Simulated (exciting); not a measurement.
# X-ray absorption near the Se K edge of RbLuSe₂, electron and core hole interacting

RbLuSe₂ in the trigonal space group R3̄m, a = 4.129 Å and c = 23.614 Å. The absorbing Se atom has three Lu at 2.84 Å as nearest neighbours. The Se K edge comes from the Bethe–Salpeter equation on LDA bands in exciting, an all-electron program, with 49 empty bands on 3 × 3 × 3 k-points and a Lorentzian half width of 1.17 eV. One curve leaves out the interaction between the excited electron and the core hole.

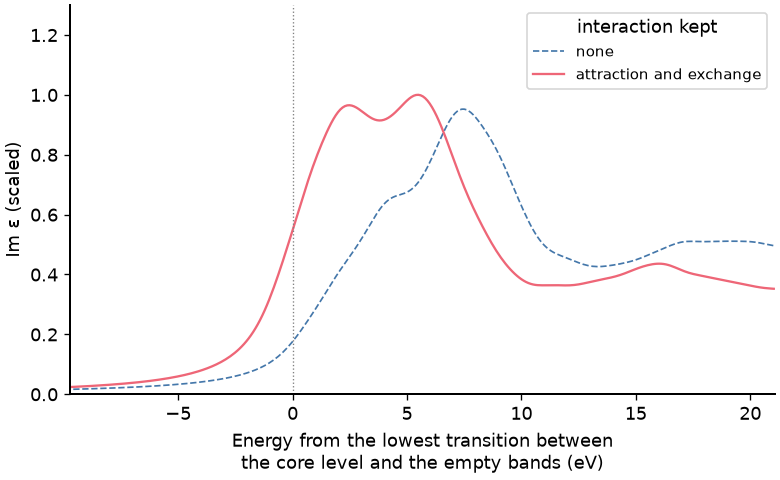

In the range drawn the curve without any interaction is highest at 7.4 eV, the one with the full interaction at 2.5 and 5.5 eV. Of the absorption drawn, the part below 3 eV rises from 12 to 27 %: the attraction between the electron and the hole moves weight down. The first bright line lies 0.7 eV below the plot's zero: there the electron is bound to the core hole, though the broadening merges the line with its neighbours. On 27 k-points such energies aren't converged. Fine structure above the first lines is partly a ripple of the mesh. Absolute edge energies aren't given, since Kohn–Sham levels miss them by far.

Values given without a source come from calculations.

Wall times in the study that this comes from, which may hold more runs than are used here (exciting, LDA, LAPW, RbLuSe2, 4 atoms, k-mesh 3×3×3), on shared hosts:

| run | empty bands | hardware | runs | wall time |
| --- | --- | --- | --- | --- |
| SCF | – | 4 MPI ranks of Intel Xeon at 2.70GHz | 2 | 64 to 72 s each |
| core-level BSE | 49 | 4 MPI ranks of Intel Xeon at 2.70GHz | 1 | 33 min |
| independent-particle core spectrum, from stored matrix elements | 49 | 4 threads of Intel Xeon at 2.70GHz | 1 | 4.5 s |

Each time is that of one step. Some steps read the files of earlier runs, which need not all be listed here.
